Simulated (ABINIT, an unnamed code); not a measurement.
# A GW chain in ABINIT: TaNbAg2O6 (P4/mmm), part 2 of 3

How does a plane-wave GW calculation on TaNbAg2O6 (P4/mmm) run from the first input to the gap?

ABINIT 10.8.3; LDA and many-body steps on it, plane waves. Known limits of the many-body steps: not at the basis limit; d shell near the gap, gap tends to lie low; no spin-orbit coupling; coarse k mesh.

So far. Step 2 (Ground state): The gap is indirect, with the least direct gap 0.19 eV higher.

**3. Bands along the symmetry lines**

Level of this step: DFT, LDA, plane waves, norm-conserving pseudopotentials (ABINIT).

The cheap functional maps the bands first; the places of the edges decide which points the dearer methods must see.

Input file run.abi:

```
acell 3*1.0 Angstrom
rprim 
  4.008597000000 0.000000000000 0.000000000000
  0.000000000000 4.008597000000 0.000000000000
  0.000000000000 0.000000000000 8.022233000000
ntypat 4
znucl 73 41 47 8
natom 10
typat 1 2 3 3 4 4 4 4 4 4
xred 
  0.500000000000 0.500000000000 0.500000000000
  0.500000000000 0.500000000000 0.000000000000
  0.000000000000 0.000000000000 0.750000000000
  0.000000000000 0.000000000000 0.250000000000
  0.500000000000 0.000000000000 0.000000000000
  0.500000000000 0.000000000000 0.500000000000
  0.500000000000 0.500000000000 0.748523000000
  0.500000000000 0.500000000000 0.251477000000
  0.000000000000 0.500000000000 0.000000000000
  0.000000000000 0.500000000000 0.500000000000
pp_dirpath "pseudos"
pseudos "Ta.upf, Nb.upf, Ag.upf, O.upf"
ecut 39
iscf -2
irdden 1
kptopt 0
nkpt 39
kpt 
  0.00000000 0.00000000 0.00000000
  0.00000000 0.12500000 0.00000000
  0.00000000 0.25000000 0.00000000
  0.00000000 0.37500000 0.00000000
  0.00000000 0.50000000 0.00000000
  0.12500000 0.50000000 0.00000000
  0.25000000 0.50000000 0.00000000
  0.37500000 0.50000000 0.00000000
  0.50000000 0.50000000 0.00000000
  0.37500000 0.37500000 0.00000000
  0.25000000 0.25000000 0.00000000
  0.12500000 0.12500000 0.00000000
  0.00000000 0.00000000 0.00000000
  0.00000000 0.00000000 0.12500000
  0.00000000 0.00000000 0.25000000
  0.00000000 0.00000000 0.37500000
  0.00000000 0.00000000 0.50000000
  0.00000000 0.12500000 0.50000000
  0.00000000 0.25000000 0.50000000
  0.00000000 0.37500000 0.50000000
  0.00000000 0.50000000 0.50000000
  0.12500000 0.50000000 0.50000000
  0.25000000 0.50000000 0.50000000
  0.37500000 0.50000000 0.50000000
  0.50000000 0.50000000 0.50000000
  0.37500000 0.37500000 0.50000000
  0.25000000 0.25000000 0.50000000
  0.12500000 0.12500000 0.50000000
  0.00000000 0.00000000 0.50000000
  0.00000000 0.50000000 0.00000000
  0.00000000 0.50000000 0.12500000
  0.00000000 0.50000000 0.25000000
  0.00000000 0.50000000 0.37500000
  0.00000000 0.50000000 0.50000000
  0.50000000 0.50000000 0.00000000
  0.50000000 0.50000000 0.12500000
  0.50000000 0.50000000 0.25000000
  0.50000000 0.50000000 0.37500000
  0.50000000 0.50000000 0.50000000
istwfk *1
nband 57
nbdbuf 2
tolwfr 1e-08
nstep 40
prtwf 0
prtvol 0
indata_prefix "in"
outdata_prefix "out"
tmpdata_prefix "tmp"
```

On the command line:

```sh
> OMP_NUM_THREADS=1 mpirun -n 4 abinit run.abi > log
```

Numbers of over 12 decimals in the logs are rounded to 6 here.

Output:

```text
.Version 10.8.3 of ABINIT. v10.8.2 released Aug 2026.

 Symmetries : space group P4/m m m (#123); Bravais tP (primitive tetrag.)
[... echo of the input left out ...]
== DATASET  1 ==================================================================
-   mpi_nproc: 4, omp_nthreads: 1 (-1 if OMP is not activated)

--- !DatasetInfo
iteration_state: {dtset: 1, }
dimensions: {natom: 10, nkpt: 39, mband: 57, nsppol: 1, nspinor: 1, nspden: 1, mpw: 10176, }
cutoff_energies: {ecut:  39.0, pawecutdg:  -1.0, }
electrons: {nelect:   1.00000000E+02, charge:   0.00000000E+00, occopt:   1.00000000E+00, tsmear:   1.00000000E-02, }

 Real(R)+Recip(G) space primitive vectors, cartesian coordinates (Bohr,Bohr^-1):
 R(1)=  7.5751505  0.0000000  0.0000000  G(1)=  0.1320106  0.0000000  0.0000000
 R(2)=  0.0000000  7.5751505  0.0000000  G(2)=  0.0000000  0.1320106  0.0000000
 R(3)=  0.0000000  0.0000000 15.1598233  G(3)=  0.0000000  0.0000000  0.0659638
 Unit cell volume ucvol=  8.6991470E+02 bohr^3
 Angles (23,13,12)=  9.00000000E+01  9.00000000E+01  9.00000000E+01 degrees

 getcut: wavevector=  0.0000  0.0000  0.0000  ngfft=  45  45  90
         ecut(hartree)=     39.000   => boxcut(ratio)=   2.06616

--- Pseudopotential description ------------------------------------------------
- Ta Generated using ONCVPSP code by D. R. Hamann
- 73.00000  13.00000  180309                  znucl, zion, pspdat
12 -1012 3 -1 1432                            pspcod,pspxc,lmax,lloc,mmax
     nproj     2     2     2     2
  pspatm : epsatm=   21.65286212
         --- l  ekb(1:nproj) -->
             0   11.831622    1.485322
             1    5.658098    0.820586
             2    1.819325    0.225059
[...]
pspatm: atomic psp has been read  and splines computed

- Nb Generated using ONCVPSP code by D. R. Hamann
- 41.00000  13.00000  180309                  znucl, zion, pspdat
12 -1012 2 -1 1640                            pspcod,pspxc,lmax,lloc,mmax
     nproj     2     2     2     0
  pspatm : epsatm=   15.61732872
         --- l  ekb(1:nproj) -->
[...]
pspatm: atomic psp has been read  and splines computed

- Ag Generated using ONCVPSP code by D. R. Hamann
- 47.00000  19.00000  180309                  znucl, zion, pspdat
12 -1012 2 -1 1484                            pspcod,pspxc,lmax,lloc,mmax
     nproj     2     2     2     0
  pspatm : epsatm=   27.75151743
         --- l  ekb(1:nproj) -->
[...]
pspatm: atomic psp has been read  and splines computed

- O Generated using ONCVPSP code by D. R. Hamann
-  8.00000   6.00000  201201                  znucl, zion, pspdat
12 -1012 2 -1 926                             pspcod,pspxc,lmax,lloc,mmax
     nproj     2     2     1     0
  pspatm : epsatm=    6.27558587
         --- l  ekb(1:nproj) -->
[...]
2   -1.033686
 pspatm: atomic psp has been read  and splines computed

[...]
2.0826E-01  2.0978E-01  3.5781E-01  3.5991E-01  3.6833E-01  3.6833E-01
[...]
--- !ResultsGS
iteration_state: {dtset: 1, }
comment   : Summary of ground state results
lattice_vectors:
- [  7.5751505,   0.0000000,   0.0000000, ]
- [  0.0000000,   7.5751505,   0.0000000, ]
- [  0.0000000,   0.0000000,  15.1598233, ]
lattice_lengths: [   7.57515,    7.57515,   15.15982, ]
lattice_angles: [ 90.000,  90.000,  90.000, ] # degrees, (23, 13, 12)
lattice_volume:   8.6991470E+02
convergence: {deltae:  0.000E+00, res2:  0.000E+00, residm:  9.991E-09, diffor:  0.000E+00, }
etotal    :  -5.36737618E+02
entropy   :   0.00000000E+00
fermie    :   2.14337168E-01
cartesian_stress_tensor: null
pressure_GPa: null
xred      :
- [  5.0000E-01,   5.0000E-01,   5.0000E-01, Ta]
- [  5.0000E-01,   5.0000E-01,   0.0000E+00, Nb]
- [  0.0000E+00,   0.0000E+00,   7.5000E-01, Ag]
- [  0.0000E+00,   0.0000E+00,   2.5000E-01, Ag]
- [  5.0000E-01,   0.0000E+00,   0.0000E+00,  O]
- [  5.0000E-01,   0.0000E+00,   5.0000E-01,  O]
- [  5.0000E-01,   5.0000E-01,   7.4852E-01,  O]
- [  5.0000E-01,   5.0000E-01,   2.5148E-01,  O]
- [  0.0000E+00,   5.0000E-01,   0.0000E+00,  O]
- [  0.0000E+00,   5.0000E-01,   5.0000E-01,  O]
cartesian_forces: null
force_length_stats: {min: null, max: null, mean: null, }

 Integrated electronic density in atomic spheres:
 ------------------------------------------------
 Atom  Sphere_radius  Integrated_density
[...]
================================================================================

 ----iterations are completed or convergence reached----

 Mean square residual over all n,k,spin=   58.189E-10; max=  99.908E-10
 reduced coordinates (array xred) for   10 atoms
[...]
0.000000000000      0.500000000000      0.000000000000
       0.000000000000      0.500000000000      0.500000000000

 cartesian coordinates (angstrom) at end:
    1      2.004298     2.004298     4.011116
    2      2.004298     2.004298     0.000000
    3      0.000000     0.000000     6.016675
[...]
9      0.000000     2.004298     0.000000
   10      0.000000     2.004298     4.011116
 length scales=  1.889726125908  1.889726125908  1.889726125908 bohr
              =  1.000000000000  1.000000000000  1.000000000000 angstroms
 prteigrs : about to open file out_EIG
 Eigenvalues (hartree) for nkpt=  39  k points:
 kpt#   1, nband= 57, wtk=  1.00000, kpt=  0.0000  0.0000  0.0000 (reduced coord)
[...]
kpt#   2, nband= 57, wtk=  1.00000, kpt=  0.0000  0.1250  0.0000 (reduced coord)
[...]
kpt#   3, nband= 57, wtk=  1.00000, kpt=  0.0000  0.2500  0.0000 (reduced coord)
[...]
kpt#  38, nband= 57, wtk=  1.00000, kpt=  0.5000  0.5000  0.3750 (reduced coord)
[...]
0.40661
 kpt#  39, nband= 57, wtk=  1.00000, kpt=  0.5000  0.5000  0.5000 (reduced coord)
[...]
0.16177    0.16178    0.16720    0.16744    0.19997    0.19997    0.20179    0.20179
   0.20826    0.20978    0.35781    0.35991    0.36833    0.36833    0.39665    0.40386
   0.40386

== END DATASET(S) ==============================================================
================================================================================

 -outvars: echo values of variables after computation  --------
            nband          57
             nkpt          39
          spgroup         123
 [... the other variables as echoed above ...]

 Calculation completed.
```

This step gave:

- gap: 1.353 eV
- k of the valence top: 0, 0.5, 0
- k of the conduction bottom: 0, 0, 0
- least direct gap: 1.543 eV

The gap is 1.353 eV, as in the run before at this level.

Electronic bands along the path, in eV, zero at the top of the highest filled band:

| point | band 47 | band 48 | band 49 | band 50 | band 51 | band 52 | band 53 | band 54 |
| --- | --- | --- | --- | --- | --- | --- | --- | --- |
| Γ | -1.11 | -0.25 | -0.19 | -0.19 | 1.35 | 1.50 | 1.72 | 1.72 |
| X | -0.25 | -0.19 | -0.18 | 0.00 | 1.57 | 3.80 | 4.01 | 4.29 |
| M | -0.32 | -0.32 | -0.32 | 0.00 | 3.15 | 4.05 | 4.05 | 4.68 |
| Γ | -1.11 | -0.25 | -0.19 | -0.19 | 1.35 | 1.50 | 1.72 | 1.72 |
| Z | -0.61 | -0.59 | -0.58 | -0.58 | 1.36 | 2.05 | 2.65 | 2.65 |
| R | -0.49 | -0.48 | -0.29 | -0.28 | 2.62 | 3.42 | 3.80 | 4.04 |
| A | -0.34 | -0.34 | -0.17 | -0.12 | 3.90 | 3.96 | 4.19 | 4.19 |
| Z | -0.61 | -0.59 | -0.58 | -0.58 | 1.36 | 2.05 | 2.65 | 2.65 |
| jump to X | -0.25 | -0.19 | -0.18 | 0.00 | 1.57 | 3.80 | 4.01 | 4.29 |
| R | -0.49 | -0.48 | -0.29 | -0.28 | 2.62 | 3.42 | 3.80 | 4.04 |
| jump to M | -0.32 | -0.32 | -0.32 | 0.00 | 3.15 | 4.05 | 4.05 | 4.68 |
| A | -0.34 | -0.34 | -0.17 | -0.12 | 3.90 | 3.96 | 4.19 | 4.19 |

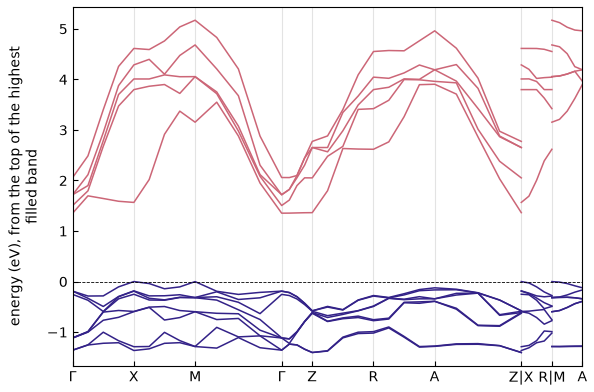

Electronic bands along the path; lines of filled and empty bands in two colours.

**4. Empty states on the mesh, 2×2×1 mesh, 123 bands**

The sums over transitions need many empty states on a uniform mesh; this step solves for them.

Input file run.abi:

```
acell 3*1.0 Angstrom
rprim 
  4.008597000000 0.000000000000 0.000000000000
  0.000000000000 4.008597000000 0.000000000000
  0.000000000000 0.000000000000 8.022233000000
ntypat 4
znucl 73 41 47 8
natom 10
typat 1 2 3 3 4 4 4 4 4 4
xred 
  0.500000000000 0.500000000000 0.500000000000
  0.500000000000 0.500000000000 0.000000000000
  0.000000000000 0.000000000000 0.750000000000
  0.000000000000 0.000000000000 0.250000000000
  0.500000000000 0.000000000000 0.000000000000
  0.500000000000 0.000000000000 0.500000000000
  0.500000000000 0.500000000000 0.748523000000
  0.500000000000 0.500000000000 0.251477000000
  0.000000000000 0.500000000000 0.000000000000
  0.000000000000 0.500000000000 0.500000000000
pp_dirpath "pseudos"
pseudos "Ta.upf, Nb.upf, Ag.upf, O.upf"
ecut 39
ngkpt 2 2 1
nshiftk 1
shiftk 0 0 0
kptopt 1
chksymbreak 0
iscf -2
irdden 1
istwfk *1
nband 123
nbdbuf 10
tolwfr 1e-09
nstep 60
prtvol 0
indata_prefix "in"
outdata_prefix "out"
tmpdata_prefix "tmp"
```

Output:

```text
.Version 10.8.3 of ABINIT. v10.8.2 released Aug 2026.

 Symmetries : space group P4/m m m (#123); Bravais tP (primitive tetrag.)
[... echo of the input left out ...]
== DATASET  1 ==================================================================
-   mpi_nproc: 4, omp_nthreads: 1 (-1 if OMP is not activated)
-    --> not optimal distribution: autoparal keyword recommended in input file <--

--- !DatasetInfo
iteration_state: {dtset: 1, }
dimensions: {natom: 10, nkpt: 3, mband: 123, nsppol: 1, nspinor: 1, nspden: 1, mpw: 10142, }
cutoff_energies: {ecut:  39.0, pawecutdg:  -1.0, }
electrons: {nelect:   1.00000000E+02, charge:   0.00000000E+00, occopt:   1.00000000E+00, tsmear:   1.00000000E-02, }

 Real(R)+Recip(G) space primitive vectors, cartesian coordinates (Bohr,Bohr^-1):
 R(1)=  7.5751505  0.0000000  0.0000000  G(1)=  0.1320106  0.0000000  0.0000000
 R(2)=  0.0000000  7.5751505  0.0000000  G(2)=  0.0000000  0.1320106  0.0000000
 R(3)=  0.0000000  0.0000000 15.1598233  G(3)=  0.0000000  0.0000000  0.0659638
 Unit cell volume ucvol=  8.6991470E+02 bohr^3
 Angles (23,13,12)=  9.00000000E+01  9.00000000E+01  9.00000000E+01 degrees

 getcut: wavevector=  0.0000  0.0000  0.0000  ngfft=  45  45  90
         ecut(hartree)=     39.000   => boxcut(ratio)=   2.06616

--- Pseudopotential description ------------------------------------------------
- Ta Generated using ONCVPSP code by D. R. Hamann
- 73.00000  13.00000  180309                  znucl, zion, pspdat
12 -1012 3 -1 1432                            pspcod,pspxc,lmax,lloc,mmax
     nproj     2     2     2     2
  pspatm : epsatm=   21.65286212
         --- l  ekb(1:nproj) -->
             0   11.831622    1.485322
             1    5.658098    0.820586
             2    1.819325    0.225059
[...]
pspatm: atomic psp has been read  and splines computed

- Nb Generated using ONCVPSP code by D. R. Hamann
- 41.00000  13.00000  180309                  znucl, zion, pspdat
12 -1012 2 -1 1640                            pspcod,pspxc,lmax,lloc,mmax
     nproj     2     2     2     0
  pspatm : epsatm=   15.61732872
         --- l  ekb(1:nproj) -->
[...]
pspatm: atomic psp has been read  and splines computed

- Ag Generated using ONCVPSP code by D. R. Hamann
- 47.00000  19.00000  180309                  znucl, zion, pspdat
12 -1012 2 -1 1484                            pspcod,pspxc,lmax,lloc,mmax
     nproj     2     2     2     0
  pspatm : epsatm=   27.75151743
         --- l  ekb(1:nproj) -->
[...]
pspatm: atomic psp has been read  and splines computed

- O Generated using ONCVPSP code by D. R. Hamann
-  8.00000   6.00000  201201                  znucl, zion, pspdat
12 -1012 2 -1 926                             pspcod,pspxc,lmax,lloc,mmax
     nproj     2     2     1     0
  pspatm : epsatm=    6.27558587
         --- l  ekb(1:nproj) -->
[...]
-3.0509E+00 -3.0509E+00 -2.2797E+00 -1.8110E+00 -1.7133E+00 -1.7133E+00
 -1.7132E+00 -1.7132E+00 -1.7132E+00 -1.7132E+00 -1.0497E+00 -1.0477E+00
 -1.0477E+00 -9.3535E-01 -9.3373E-01 -9.3373E-01 -4.2747E-01 -4.1380E-01
[...]
1.3717E+00  1.3784E+00  1.3912E+00  1.3914E+00  1.4217E+00  1.4341E+00
  1.4341E+00  1.4400E+00  1.4412E+00  1.4504E+00  1.5011E+00  1.5140E+00
[...]
prteigrs : prtvol=0 or 1, do not print more k-points.

--- !ResultsGS
iteration_state: {dtset: 1, }
comment   : Summary of ground state results
lattice_vectors:
- [  7.5751505,   0.0000000,   0.0000000, ]
- [  0.0000000,   7.5751505,   0.0000000, ]
- [  0.0000000,   0.0000000,  15.1598233, ]
lattice_lengths: [   7.57515,    7.57515,   15.15982, ]
lattice_angles: [ 90.000,  90.000,  90.000, ] # degrees, (23, 13, 12)
lattice_volume:   8.6991470E+02
convergence: {deltae:  0.000E+00, res2:  0.000E+00, residm:  9.959E-10, diffor:  0.000E+00, }
etotal    :  -5.36737618E+02
entropy   :   0.00000000E+00
fermie    :   2.14337168E-01
cartesian_stress_tensor: null
pressure_GPa: null
xred      :
- [  5.0000E-01,   5.0000E-01,   5.0000E-01, Ta]
- [  5.0000E-01,   5.0000E-01,   0.0000E+00, Nb]
- [  0.0000E+00,   0.0000E+00,   7.5000E-01, Ag]
- [  0.0000E+00,   0.0000E+00,   2.5000E-01, Ag]
- [  5.0000E-01,   0.0000E+00,   0.0000E+00,  O]
- [  5.0000E-01,   0.0000E+00,   5.0000E-01,  O]
- [  5.0000E-01,   5.0000E-01,   7.4852E-01,  O]
- [  5.0000E-01,   5.0000E-01,   2.5148E-01,  O]
- [  0.0000E+00,   5.0000E-01,   0.0000E+00,  O]
- [  0.0000E+00,   5.0000E-01,   5.0000E-01,  O]
cartesian_forces: null
force_length_stats: {min: null, max: null, mean: null, }

 Integrated electronic density in atomic spheres:
 ------------------------------------------------
 Atom  Sphere_radius  Integrated_density
[...]
================================================================================

 ----iterations are completed or convergence reached----

 Mean square residual over all n,k,spin=   48.841E-11; max=  99.589E-11
 reduced coordinates (array xred) for   10 atoms
[...]
0.000000000000      0.500000000000      0.500000000000

 cartesian coordinates (angstrom) at end:
    1      2.004298     2.004298     4.011116
    2      2.004298     2.004298     0.000000
    3      0.000000     0.000000     6.016675
[...]
9      0.000000     2.004298     0.000000
   10      0.000000     2.004298     4.011116
 length scales=  1.889726125908  1.889726125908  1.889726125908 bohr
              =  1.000000000000  1.000000000000  1.000000000000 angstroms
 prteigrs : about to open file out_EIG
 Eigenvalues (hartree) for nkpt=   3  k points:
 kpt#   1, nband=123, wtk=  0.25000, kpt=  0.0000  0.0000  0.0000 (reduced coord)
[...]
1.33836    1.33924    1.33924    1.36612    1.37174    1.37836    1.39119    1.39139
   1.42170    1.43413    1.43413    1.43997    1.44124    1.45044    1.50114    1.51396
   1.51551    1.51741    1.52200
 prteigrs : prtvol=0 or 1, do not print more k-points.

== END DATASET(S) ==============================================================
================================================================================

 -outvars: echo values of variables after computation  --------
            nband         123
             nkpt           3
          spgroup         123
 [... the other variables as echoed above ...]

 Calculation completed.
```

Numbers from this step:

- gap: 1.353 eV
- k of the valence top: 0.5, 0, 0
- k of the conduction bottom: 0, 0, 0
- least direct gap: 1.543 eV
- k points computed: 3
- lowest point of the top converged band, above the valence top: 31.36 eV

On this mesh the gap is 1.353 eV.

**5. Screening, 2×2×1 mesh, 113 bands, screening to 98 eV**

The RPA dielectric matrix is built and inverted for each q.

This step: RPA screening on LDA, plane waves, norm-conserving pseudopotentials.

run.abi, as its differences from that of step 4:

```diff
@@ -28,10 +28,11 @@
 chksymbreak 0
-iscf -2
-irdden 1
 istwfk *1
-nband 123
-nbdbuf 10
-tolwfr 1e-09
-nstep 60
-prtvol 0
+occopt 1
+irdwfk 1
+optdriver 3
+nband 113
+ecuteps 3.6
+inclvkb 2
+awtr 1
+symchi 1
 indata_prefix "in"
```

Output:

```text
.Version 10.8.3 of ABINIT. v10.8.2 released Aug 2026.

 Symmetries : space group P4/m m m (#123); Bravais tP (primitive tetrag.)
[... echo of the input left out ...]
== DATASET  1 ==================================================================
-   mpi_nproc: 4, omp_nthreads: 1 (-1 if OMP is not activated)

--- !DatasetInfo
iteration_state: {dtset: 1, }
dimensions: {natom: 10, nkpt: 3, mband: 113, nsppol: 1, nspinor: 1, nspden: 1, mpw: 10142, }
cutoff_energies: {ecut:  39.0, pawecutdg:  -1.0, }
electrons: {nelect:   1.00000000E+02, charge:   0.00000000E+00, occopt:   1.00000000E+00, tsmear:   1.00000000E-02, }

 SCREENING: Calculation of the susceptibility and dielectric matrices

 Based on a program developped by R.W. Godby, V. Olevano, G. Onida, and L. Reining.
 Incorporated in ABINIT by V. Olevano, G.-M. Rignanese, and M. Torrent.
.Using double precision arithmetic ; gwpc =  8

[... cell and pseudopotentials left out ...]
--------------------------------------------------------------------------------

 ==== K-mesh for the wavefunctions ====
 Number of points in the irreducible wedge :     3
[... list of points left out ...]
 Together with 16 symmetry operations and time-reversal symmetry
 yields     4 points in the full Brillouin Zone.

 ==== Q-mesh for the screening function ====
 Number of points in the irreducible wedge :     3
[... list of points left out ...]
 Together with 16 symmetry operations and time-reversal symmetry
 yields     4 points in the full Brillouin Zone.

 setmesh: FFT mesh size selected  =    27x   27x   60
          total number of points  =        43740

 vcoul_init : cutoff-mode = AUXILIARY_FUNCTION
 q-points for optical limit:   1
     1)      0.000010    0.000020    0.000030

- screening: taking advantage of time-reversal symmetry
- Maximum band index for partially occupied states nbvw = 50
- Remaining bands to be divided among processors   nbcw = 63
- Number of bands treated by each node ~15

 Number of electrons calculated from density =  100.0000; Expected =  100.0000
 average of density, n =  0.114954
 r_s =    1.2758
 omega_plasma =   32.7052 [eV]

 calculating chi0 at frequencies [eV] :
  1    0.000000E+00    0.000000E+00
  2    0.000000E+00    3.270523E+01

--------------------------------------------------------------------------------
  q-point number  1        q = ( 0.000000, 0.000000, 0.000000) [r.l.u.]
--------------------------------------------------------------------------------
[... chi0 elements left out ...]
 For q-point:  0.000010 0.000020 0.000030
  dielectric constant =  14.7848
  dielectric constant without local fields =  15.4283

  Average fulfillment of the sum rule on Im[epsilon] for q-point    1 :     34.78  [%]
[... wings left out ...]
  q-point number  2        q = ( 0.500000, 0.000000, 0.000000) [r.l.u.]
--------------------------------------------------------------------------------
[... chi0 elements left out ...]
  Average fulfillment of the sum rule on Im[epsilon] for q-point    2 :     37.22  [%]

 [... 1 further q-points ...]
```

Numbers from this step:

```
ε∞ with local fields, on this mesh, along the program's q direction : 14.78
the same without local fields                                       : 15.43
plasma frequency                                                    : 32.71 eV
plane waves in the screening matrix                                 : 297
```

Local fields lower ε∞ by 4 %. On a Γ-centred mesh this coarse the value itself is usually too large, while a short band sum pulls it down.

(Part 2 of 3 ends here.)

[Paths, hosts, dates, memory and timing lines, banners, echoed tables and standing remarks are left out of the program output.]

[Logs are printed without paths, hosts, clocks, repeated set-up lines and the standing remarks that a program may print on its own settings, such as how far it seeks lower states.]

[Runs of the session that timed out or met a known fault of the program may be left out.]

[Hosts, paths, dates, database ids (printed as entryN), source tags and the programs' standing remarks are cut or masked in the printed files.]

[G0W0 gaps are taken among the corrected bands and points alone; a level outside them can change the order at an edge.]

[Where the unnamed code stands beside ABINIT at settings called matched, ABINIT's density can come from a denser mesh and the files from another edition; pairs whose starting gaps differed by over 0.03 eV were left out, so agreement reads better than it is.]
